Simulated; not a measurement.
# CHGeSi (doublet): PBE, r2SCAN, PBE0, B3LYP, wB97X-V over vertical spin and charge gaps and displaced geometries, cc-pVDZ

Aim: run CHGeSi (doublet) with these functionals over vertical spin and charge gaps and displaced geometries, and hold them against the top wave-function level at the same points.

Computed with an electronic-structure code, Gaussian basis. Level: cc-pVDZ, all electrons in the functionals.

Plan: PBE, r2SCAN, PBE0, B3LYP, wB97X-V, at charge 0, doublet; charge 0, quartet; charge 1, singlet; charge 1, triplet; displaced geometry v1; displaced geometry v2 (not every functional at every point).

19 further runs of the same task are left out: 11 that didn't finish, 8 set aside as unsound or not needed. Runs told in other sessions of the task aren't counted.

**1. The geometry**

The geometry is a PBE0/def2-TZVP stationary point (not a proven minimum). No spin-orbit coupling is included. The filled d shell of Ge may be among the frozen orbitals whatever the setting's name suggests.

4 atoms, charge 0, spin multiplicity 2.

Atoms are counted from 1 here; the program's logs count them from 0.

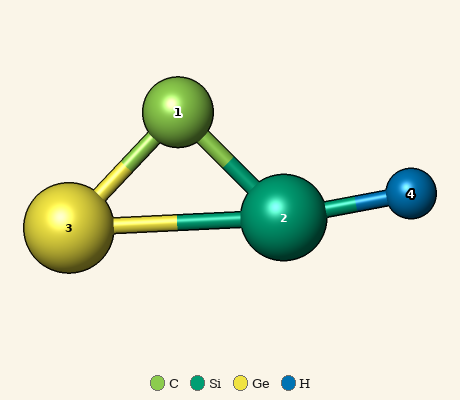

The structure; carbon green, silicon teal, germanium yellow, hydrogen blue; atoms are numbered from 1 in the order of the file.

No dispersion term is added; wB97X-V holds VV10 nonlocal correlation. B3LYP takes the VWN-RPA correlation.

The geometry shown and the zero of energy belong to the point charge 0, doublet. The yardstick, UCCSD(T), and other wave-function levels (R restricted, U unrestricted, valence and pair active spaces) come from earlier runs.

**2. PBE, charge 0, doublet**

in.yaml reads:

```yaml
crystal:
  periodic: [false, false, false]
  atoms:
    - {symbol: C, position_ang: [0.000000, -1.107900, 0.611089]}
    - {symbol: Si, position_ang: [0.000000, 0.245705, 1.689545]}
    - {symbol: Ge, position_ang: [0.000000, 0.086328, -0.798527]}
    - {symbol: H, position_ang: [0.000000, 0.133981, 3.188382]}
basis:
  gaussian: {orbitals: cc-pVDZ}
magnetization: {spin_polarized: true, initial_magnetization: 1}
hamiltonian: {xc: {name: PBE}}
output: {orbitals: {seedname: orbitals}}
```

Run with:

```sh
dft run in.yaml --threads 1 --pin off --events-out ev --progress --plain --max-ram 2393MiB
```

What it wrote (excerpt; [...] marks lines left out):

```text
Functional definition: PBE
  name "PBE"
  cite "Perdew, Burke & Ernzerhof, Phys. Rev. Lett. 77, 3865 (1996) doi:10.1103/PhysRevLett.77.3865"
  parent pbe
[...]
851 factors; their error is unknown
[...]
mean field -65430.27008692 eV, -2404.5180754645 hartree, gradient 3.2e-5 eV, S^2 0.764316; 3 other end points of the search recorded, 0 dependent functions left out
reference -65430.27011576 eV, -2404.5180765241 hartree; 27, 26 occupied and 37, 38 virtual orbitals, 851 factors
Total energy: -65430.27011576 eV, -2404.5180765241 hartree
```

It took 5.5 s on 1 thread of Arm Neoverse V1, shared host.

From the report: ⟨S²⟩ of the determinant 0.764 (pure doublet: 0.75).

**3. PBE, charge 0, quartet**

Changes to in.yaml since step 2:

```diff
@@ -9,3 +9,3 @@
   gaussian: {orbitals: cc-pVDZ}
-magnetization: {spin_polarized: true, initial_magnetization: 1}
+magnetization: {spin_polarized: true, initial_magnetization: 3}
 hamiltonian: {xc: {name: PBE}}
```

Launched as before.

What it wrote (excerpt; [...] marks lines left out):

```text
Functional definition: PBE
  name "PBE"
  cite "Perdew, Burke & Ernzerhof, Phys. Rev. Lett. 77, 3865 (1996) doi:10.1103/PhysRevLett.77.3865"
  parent pbe
[...]
851 factors; their error is unknown
[...]
mean field -65427.75967566 eV, -2404.4258195523 hartree, gradient 4.0e-6 eV, S^2 3.765182; 12 other end points of the search recorded, 0 dependent functions left out
reference -65427.75970752 eV, -2404.4258207230 hartree; 28, 25 occupied and 36, 39 virtual orbitals, 851 factors
Total energy: -65427.75970752 eV, -2404.4258207230 hartree
```

It took 16 s on 1 thread of Arm Neoverse V1, shared host.

From the report: ⟨S²⟩ of the determinant 3.765 (pure quartet: 3.75).

From charge 0, doublet: +242.2 kJ/mol.

**4. PBE, charge 1, singlet**

Changes to in.yaml since step 3:

```diff
@@ -9,3 +9,4 @@
   gaussian: {orbitals: cc-pVDZ}
-magnetization: {spin_polarized: true, initial_magnetization: 3}
+total_charge: 1
+magnetization: {spin_polarized: true, initial_magnetization: 0}
 hamiltonian: {xc: {name: PBE}}
```

The command is unchanged.

What it wrote (excerpt; [...] marks lines left out):

```text
Functional definition: PBE
  name "PBE"
  cite "Perdew, Burke & Ernzerhof, Phys. Rev. Lett. 77, 3865 (1996) doi:10.1103/PhysRevLett.77.3865"
  parent pbe
[...]
851 factors; their error is unknown
[...]
mean field -65422.43801206 eV, -2404.2302520218 hartree, gradient 6.2e-6 eV, S^2 0.000000; 4 other end points of the search recorded, 0 dependent functions left out
reference -65422.43804130 eV, -2404.2302530966 hartree; 26, 26 occupied and 38, 38 virtual orbitals, 851 factors
Total energy: -65422.43804130 eV, -2404.2302530966 hartree
```

Wall time 11 s (1 thread of Arm Neoverse V1, shared host).

From the report: ⟨S²⟩ of the determinant 0.000 (pure singlet: 0.00).

From charge 0, doublet: +755.7 kJ/mol.

**5. PBE, charge 1, triplet**

Changes to in.yaml since step 4:

```diff
@@ -10,3 +10,3 @@
 total_charge: 1
-magnetization: {spin_polarized: true, initial_magnetization: 0}
+magnetization: {spin_polarized: true, initial_magnetization: 2}
 hamiltonian: {xc: {name: PBE}}
```

The command is unchanged.

What it wrote (excerpt; [...] marks lines left out):

```text
Functional definition: PBE
  name "PBE"
  cite "Perdew, Burke & Ernzerhof, Phys. Rev. Lett. 77, 3865 (1996) doi:10.1103/PhysRevLett.77.3865"
  parent pbe
[...]
851 factors; their error is unknown
[...]
mean field -65421.51978305 eV, -2404.1965077284 hartree, gradient 3.3e-5 eV, S^2 2.012731; 4 other end points of the search recorded, 0 dependent functions left out
reference -65421.51981332 eV, -2404.1965088409 hartree; 27, 25 occupied and 37, 39 virtual orbitals, 851 factors
Total energy: -65421.51981332 eV, -2404.1965088409 hartree
```

Run time: 5.5 s. Hardware: 1 thread of Arm Neoverse V1, shared host.

From the report: ⟨S²⟩ of the determinant 2.013 (pure triplet: 2.00).

From charge 0, doublet: +844.3 kJ/mol.

**6. PBE, displaced geometry v1**

in.yaml reads:

```yaml
crystal:
  periodic: [false, false, false]
  atoms:
    - {symbol: C, position_ang: [-0.029400, -1.131308, 0.648392]}
    - {symbol: Si, position_ang: [-0.030233, 0.206155, 1.715695]}
    - {symbol: Ge, position_ang: [0.017731, 0.106088, -0.814991]}
    - {symbol: H, position_ang: [-0.085046, 0.090926, 3.201721]}
basis:
  gaussian: {orbitals: cc-pVDZ}
magnetization: {spin_polarized: true, initial_magnetization: 1}
hamiltonian: {xc: {name: PBE}}
output: {orbitals: {seedname: orbitals}}
```

The command is unchanged.

What it wrote (excerpt; [...] marks lines left out):

```text
Functional definition: PBE
  name "PBE"
  cite "Perdew, Burke & Ernzerhof, Phys. Rev. Lett. 77, 3865 (1996) doi:10.1103/PhysRevLett.77.3865"
  parent pbe
[...]
851 factors; their error is unknown
[...]
mean field -65430.23469419 eV, -2404.5167748055 hartree, gradient 6.5e-5 eV, S^2 0.764531; 2 other end points of the search recorded, 0 dependent functions left out
reference -65430.23472321 eV, -2404.5167758721 hartree; 27, 26 occupied and 37, 38 virtual orbitals, 851 factors
Total energy: -65430.23472321 eV, -2404.5167758721 hartree
```

Wall time 3.1 s (1 thread of Arm Neoverse V1, shared host).

From the report: ⟨S²⟩ of the determinant 0.765 (pure doublet: 0.75).

From charge 0, doublet: +3.4 kJ/mol.

**7. PBE, displaced geometry v2**

in.yaml reads:

```yaml
crystal:
  periodic: [false, false, false]
  atoms:
    - {symbol: C, position_ang: [0.097117, -1.093906, 0.605854]}
    - {symbol: Si, position_ang: [-0.067757, 0.268073, 1.695904]}
    - {symbol: Ge, position_ang: [0.008863, 0.076272, -0.800348]}
    - {symbol: H, position_ang: [0.091972, 0.068656, 3.204775]}
basis:
  gaussian: {orbitals: cc-pVDZ}
magnetization: {spin_polarized: true, initial_magnetization: 1}
hamiltonian: {xc: {name: PBE}}
output: {orbitals: {seedname: orbitals}}
```

Launched as before.

What it wrote (excerpt; [...] marks lines left out):

```text
Functional definition: PBE
  name "PBE"
  cite "Perdew, Burke & Ernzerhof, Phys. Rev. Lett. 77, 3865 (1996) doi:10.1103/PhysRevLett.77.3865"
  parent pbe
[...]
851 factors; their error is unknown
[...]
mean field -65430.27725267 eV, -2404.5183388007 hartree, gradient 3.3e-5 eV, S^2 0.764938; 1 other end points of the search recorded, 0 dependent functions left out
reference -65430.27728142 eV, -2404.5183398575 hartree; 27, 26 occupied and 37, 38 virtual orbitals, 851 factors
Total energy: -65430.27728142 eV, -2404.5183398575 hartree
```

Run time: 2.7 s. Hardware: 1 thread of Arm Neoverse V1, shared host.

From the report: ⟨S²⟩ of the determinant 0.765 (pure doublet: 0.75).

From charge 0, doublet: -0.7 kJ/mol.

**8. r2SCAN, charge 0, doublet**

in.yaml reads:

```yaml
crystal:
  periodic: [false, false, false]
  atoms:
    - {symbol: C, position_ang: [0.000000, -1.107900, 0.611089]}
    - {symbol: Si, position_ang: [0.000000, 0.245705, 1.689545]}
    - {symbol: Ge, position_ang: [0.000000, 0.086328, -0.798527]}
    - {symbol: H, position_ang: [0.000000, 0.133981, 3.188382]}
basis:
  gaussian: {orbitals: cc-pVDZ}
magnetization: {spin_polarized: true, initial_magnetization: 1}
hamiltonian: {xc: {name: r2SCAN}}
output: {forces: true}
```

Same command.

What it wrote:

```text
Functional definition: r2SCAN
  name "r2SCAN"
  cite "Furness, Kaplan, Ning, Perdew & Sun, J. Phys. Chem. Lett. 11, 8208 (2020) doi:10.1021/acs.jpclett.0c02405"
  cite "Furness, Kaplan, Ning, Perdew & Sun, J. Phys. Chem. Lett. 11, 9248 (2020) doi:10.1021/acs.jpclett.0c03077"
  parent r2scan
  parameter k0 = 0.174
  parameter k1 = 0.065
  parameter a1 = 4.9479
  exchange = r2scan_x(k0 = k0, k1 = k1, a1 = a1)
  correlation = r2scan_c
851 factors; their error is unknown
mean field evaluation 1: about -65429.2963 eV, gradient 4.8e1 eV
mean field evaluation 2: about -65345.0671 eV, gradient 8.4e1 eV
mean field evaluation 4: about -65441.8730 eV, gradient 7.9e0 eV
mean field evaluation 8: about -65442.4241 eV, gradient 1.8e-1 eV
mean field evaluation 16: about -65442.4136 eV, gradient 1.8e-3 eV
mean field -65442.41361549 eV, -2404.9643419080 hartree, gradient 4.7e-5 eV, S^2 0.784306; 0 other end points of the search recorded, 0 dependent functions left out
the calculation of the forces begins
reference -65442.41362546 eV, -2404.9643422744 hartree; 27, 26 occupied and 37, 38 virtual orbitals, 851 factors
Total energy: -65442.41362546 eV, -2404.9643422744 hartree
Atom 0 at     0.000000    -1.107900     0.611089 Å, force     0.000000    -0.675081    -0.228560 eV/Å
Atom 1 at     0.000000     0.245705     1.689545 Å, force    -0.000000     0.556502     0.236260 eV/Å
Atom 2 at     0.000000     0.086328    -0.798527 Å, force     0.000000     0.146586    -0.233085 eV/Å
Atom 3 at     0.000000     0.133981     3.188382 Å, force     0.000000    -0.028007     0.225385 eV/Å
Dipole moment:    -0.000000     0.237413     0.029465 e Å
```

It took 9 s on 1 thread of Arm Neoverse V1, shared host.

From the report: ⟨S²⟩ of the determinant 0.784 (pure doublet: 0.75).

**9. r2SCAN, charge 0, quartet**

Changes to in.yaml since step 8:

```diff
@@ -9,3 +9,3 @@
   gaussian: {orbitals: cc-pVDZ}
-magnetization: {spin_polarized: true, initial_magnetization: 1}
+magnetization: {spin_polarized: true, initial_magnetization: 3}
 hamiltonian: {xc: {name: r2SCAN}}
```

Launched as before.

What it wrote:

```text
Functional definition: r2SCAN
  name "r2SCAN"
  cite "Furness, Kaplan, Ning, Perdew & Sun, J. Phys. Chem. Lett. 11, 8208 (2020) doi:10.1021/acs.jpclett.0c02405"
  cite "Furness, Kaplan, Ning, Perdew & Sun, J. Phys. Chem. Lett. 11, 9248 (2020) doi:10.1021/acs.jpclett.0c03077"
  parent r2scan
  parameter k0 = 0.174
  parameter k1 = 0.065
  parameter a1 = 4.9479
  exchange = r2scan_x(k0 = k0, k1 = k1, a1 = a1)
  correlation = r2scan_c
851 factors; their error is unknown
mean field evaluation 1: about -65426.5082 eV, gradient 4.6e1 eV
mean field evaluation 2: about -65338.9705 eV, gradient 9.5e1 eV
mean field evaluation 4: about -65436.7376 eV, gradient 1.8e1 eV
mean field evaluation 8: about -65440.0204 eV, gradient 1.9e-1 eV
mean field evaluation 16: about -65440.0096 eV, gradient 1.8e-3 eV
mean field evaluation 32: about -65438.0000 eV, gradient 1.1e1 eV
mean field evaluation 64: about -65439.9639 eV, gradient 1.8e0 eV
mean field evaluation 96: about -65439.9876 eV, gradient 1.4e0 eV
mean field -65440.00960138 eV, -2404.8759960189 hartree, gradient 5.7e-6 eV, S^2 3.799782; 12 other end points of the search recorded, 0 dependent functions left out
the calculation of the forces begins
reference -65440.00961192 eV, -2404.8759964064 hartree; 28, 25 occupied and 36, 39 virtual orbitals, 851 factors
Total energy: -65440.00961192 eV, -2404.8759964064 hartree
Atom 0 at     0.000000    -1.107900     0.611089 Å, force     0.000000    -1.840552    -1.283744 eV/Å
Atom 1 at     0.000000     0.245705     1.689545 Å, force    -0.000000     1.989987     1.943314 eV/Å
Atom 2 at     0.000000     0.086328    -0.798527 Å, force    -0.000000    -0.020262    -0.637637 eV/Å
Atom 3 at     0.000000     0.133981     3.188382 Å, force     0.000000    -0.129173    -0.021933 eV/Å
Dipole moment:    -0.000000     0.260975    -0.125027 e Å
```

It took 52 s on 1 thread of Arm Neoverse V1, shared host.

From the report: ⟨S²⟩ of the determinant 3.800 (pure quartet: 3.75).

From charge 0, doublet: +232.0 kJ/mol.

**10. r2SCAN, charge 1, singlet**

Changes to in.yaml since step 9:

```diff
@@ -9,3 +9,4 @@
   gaussian: {orbitals: cc-pVDZ}
-magnetization: {spin_polarized: true, initial_magnetization: 3}
+total_charge: 1
+magnetization: {spin_polarized: true, initial_magnetization: 0}
 hamiltonian: {xc: {name: r2SCAN}}
```

Launched as before.

What it wrote:

```text
Functional definition: r2SCAN
  name "r2SCAN"
  cite "Furness, Kaplan, Ning, Perdew & Sun, J. Phys. Chem. Lett. 11, 8208 (2020) doi:10.1021/acs.jpclett.0c02405"
  cite "Furness, Kaplan, Ning, Perdew & Sun, J. Phys. Chem. Lett. 11, 9248 (2020) doi:10.1021/acs.jpclett.0c03077"
  parent r2scan
  parameter k0 = 0.174
  parameter k1 = 0.065
  parameter a1 = 4.9479
  exchange = r2scan_x(k0 = k0, k1 = k1, a1 = a1)
  correlation = r2scan_c
851 factors; their error is unknown
mean field evaluation 1: about -65407.8469 eV, gradient 6.7e1 eV
mean field evaluation 2: about -65316.3410 eV, gradient 8.9e1 eV
mean field evaluation 4: about -65431.1670 eV, gradient 1.9e1 eV
mean field evaluation 8: about -65434.3590 eV, gradient 3.9e-1 eV
mean field evaluation 16: about -65434.3482 eV, gradient 8.6e-4 eV
mean field evaluation 32: about -65433.5350 eV, gradient 2.4e0 eV
mean field evaluation 64: about -65434.3416 eV, gradient 6.5e-1 eV
mean field -65434.36587651 eV, -2404.6685929555 hartree, gradient 2.0e-5 eV, S^2 0.219886; 8 other end points of the search recorded, 0 dependent functions left out
the calculation of the forces begins
reference -65434.36588671 eV, -2404.6685933302 hartree; 26, 26 occupied and 38, 38 virtual orbitals, 851 factors
Total energy: -65434.36588671 eV, -2404.6685933302 hartree
Atom 0 at     0.000000    -1.107900     0.611089 Å, force    -0.000000     1.131266     0.388406 eV/Å
Atom 1 at     0.000000     0.245705     1.689545 Å, force     0.000000    -1.752693     1.617529 eV/Å
Atom 2 at     0.000000     0.086328    -0.798527 Å, force    -0.000000    -0.019994    -1.946320 eV/Å
Atom 3 at     0.000000     0.133981     3.188382 Å, force    -0.000000     0.641421    -0.059615 eV/Å
Dipole moment:    -0.000000     0.317653     0.677265 e Å
```

Run time: 32 s. Hardware: 1 thread of Arm Neoverse V1, shared host.

From the report: ⟨S²⟩ of the determinant 0.220 (pure singlet: 0.00).

From charge 0, doublet: +776.5 kJ/mol.

**11. r2SCAN, charge 1, triplet**

Changes to in.yaml since step 10:

```diff
@@ -10,4 +10,3 @@
 total_charge: 1
-magnetization: {spin_polarized: true, initial_magnetization: 0}
+magnetization: {spin_polarized: true, initial_magnetization: 2}
 hamiltonian: {xc: {name: r2SCAN}}
-output: {forces: true}
```

Same command.

What it wrote (excerpt; [...] marks lines left out):

```text
Functional definition: r2SCAN
  name "r2SCAN"
  cite "Furness, Kaplan, Ning, Perdew & Sun, J. Phys. Chem. Lett. 11, 8208 (2020) doi:10.1021/acs.jpclett.0c02405"
  cite "Furness, Kaplan, Ning, Perdew & Sun, J. Phys. Chem. Lett. 11, 9248 (2020) doi:10.1021/acs.jpclett.0c03077"
  parent r2scan
[...]
851 factors; their error is unknown
[...]
mean field -65433.64255070 eV, -2404.6420112222 hartree, gradient 1.7e-5 eV, S^2 2.037638; 4 other end points of the search recorded, 0 dependent functions left out
reference -65433.64256119 eV, -2404.6420116077 hartree; 27, 25 occupied and 37, 39 virtual orbitals, 851 factors
Total energy: -65433.64256119 eV, -2404.6420116077 hartree
```

Run time: 18 s. Hardware: 1 thread of Arm Neoverse V1, shared host.

From the report: ⟨S²⟩ of the determinant 2.038 (pure triplet: 2.00).

From charge 0, doublet: +846.3 kJ/mol.

**12. r2SCAN, displaced geometry v1**

in.yaml reads:

```yaml
crystal:
  periodic: [false, false, false]
  atoms:
    - {symbol: C, position_ang: [-0.029400, -1.131308, 0.648392]}
    - {symbol: Si, position_ang: [-0.030233, 0.206155, 1.715695]}
    - {symbol: Ge, position_ang: [0.017731, 0.106088, -0.814991]}
    - {symbol: H, position_ang: [-0.085046, 0.090926, 3.201721]}
basis:
  gaussian: {orbitals: cc-pVDZ}
magnetization: {spin_polarized: true, initial_magnetization: 1}
hamiltonian: {xc: {name: r2SCAN}}
output: {forces: true}
```

Same command.

What it wrote:

```text
Functional definition: r2SCAN
  name "r2SCAN"
  cite "Furness, Kaplan, Ning, Perdew & Sun, J. Phys. Chem. Lett. 11, 8208 (2020) doi:10.1021/acs.jpclett.0c02405"
  cite "Furness, Kaplan, Ning, Perdew & Sun, J. Phys. Chem. Lett. 11, 9248 (2020) doi:10.1021/acs.jpclett.0c03077"
  parent r2scan
  parameter k0 = 0.174
  parameter k1 = 0.065
  parameter a1 = 4.9479
  exchange = r2scan_x(k0 = k0, k1 = k1, a1 = a1)
  correlation = r2scan_c
851 factors; their error is unknown
mean field evaluation 1: about -65429.0037 eV, gradient 4.8e1 eV
mean field evaluation 2: about -65339.8671 eV, gradient 8.6e1 eV
mean field evaluation 4: about -65440.4009 eV, gradient 1.4e1 eV
mean field evaluation 8: about -65442.3656 eV, gradient 1.7e-1 eV
mean field evaluation 16: about -65442.3548 eV, gradient 1.5e-3 eV
mean field -65442.35477587 eV, -2404.9621795919 hartree, gradient 8.8e-5 eV, S^2 0.785069; 0 other end points of the search recorded, 0 dependent functions left out
the calculation of the forces begins
reference -65442.35478587 eV, -2404.9621799594 hartree; 27, 26 occupied and 37, 38 virtual orbitals, 851 factors
Total energy: -65442.35478587 eV, -2404.9621799594 hartree
Atom 0 at    -0.029400    -1.131308     0.648392 Å, force     0.025071    -0.502114    -1.679684 eV/Å
Atom 1 at    -0.030233     0.206155     1.715695 Å, force     0.011471     1.124343     0.177249 eV/Å
Atom 2 at     0.017731     0.106088    -0.814991 Å, force    -0.026897    -0.617039     1.077409 eV/Å
Atom 3 at    -0.085046     0.090926     3.201721 Å, force    -0.009644    -0.005190     0.425026 eV/Å
Dipole moment:     0.004047     0.250276    -0.021326 e Å
```

Run time: 8.5 s. Hardware: 1 thread of Arm Neoverse V1, shared host.

From the report: ⟨S²⟩ of the determinant 0.785 (pure doublet: 0.75).

From charge 0, doublet: +5.7 kJ/mol.

**13. r2SCAN, displaced geometry v2**

in.yaml reads:

```yaml
crystal:
  periodic: [false, false, false]
  atoms:
    - {symbol: C, position_ang: [0.097117, -1.093906, 0.605854]}
    - {symbol: Si, position_ang: [-0.067757, 0.268073, 1.695904]}
    - {symbol: Ge, position_ang: [0.008863, 0.076272, -0.800348]}
    - {symbol: H, position_ang: [0.091972, 0.068656, 3.204775]}
basis:
  gaussian: {orbitals: cc-pVDZ}
magnetization: {spin_polarized: true, initial_magnetization: 1}
hamiltonian: {xc: {name: r2SCAN}}
output: {forces: true}
```

The command is unchanged.

What it wrote:

```text
Functional definition: r2SCAN
  name "r2SCAN"
  cite "Furness, Kaplan, Ning, Perdew & Sun, J. Phys. Chem. Lett. 11, 8208 (2020) doi:10.1021/acs.jpclett.0c02405"
  cite "Furness, Kaplan, Ning, Perdew & Sun, J. Phys. Chem. Lett. 11, 9248 (2020) doi:10.1021/acs.jpclett.0c03077"
  parent r2scan
  parameter k0 = 0.174
  parameter k1 = 0.065
  parameter a1 = 4.9479
  exchange = r2scan_x(k0 = k0, k1 = k1, a1 = a1)
  correlation = r2scan_c
851 factors; their error is unknown
mean field evaluation 1: about -65429.3204 eV, gradient 4.8e1 eV
mean field evaluation 2: about -65346.7544 eV, gradient 8.4e1 eV
mean field evaluation 4: about -65442.0019 eV, gradient 6.8e0 eV
mean field evaluation 8: about -65442.4232 eV, gradient 1.9e-1 eV
mean field evaluation 16: about -65442.4125 eV, gradient 3.6e-3 eV
mean field -65442.41251970 eV, -2404.9643016386 hartree, gradient 2.0e-5 eV, S^2 0.786300; 0 other end points of the search recorded, 0 dependent functions left out
the calculation of the forces begins
reference -65442.41252963 eV, -2404.9643020035 hartree; 27, 26 occupied and 37, 38 virtual orbitals, 851 factors
Total energy: -65442.41252963 eV, -2404.9643020035 hartree
Atom 0 at     0.097117    -1.093906     0.605854 Å, force     0.025859    -0.308342     0.262359 eV/Å
Atom 1 at    -0.067757     0.268073     1.695904 Å, force     0.067308    -0.045901     0.439785 eV/Å
Atom 2 at     0.008863     0.076272    -0.800348 Å, force    -0.036356     0.272680    -0.550398 eV/Å
Atom 3 at     0.091972     0.068656     3.204775 Å, force    -0.056811     0.081563    -0.151746 eV/Å
Dipole moment:    -0.024276     0.228704     0.013366 e Å
```

Wall time 8.5 s (1 thread of Arm Neoverse V1, shared host).

From the report: ⟨S²⟩ of the determinant 0.786 (pure doublet: 0.75).

From charge 0, doublet: +0.1 kJ/mol.

(Part 1 of 3 ends here.)
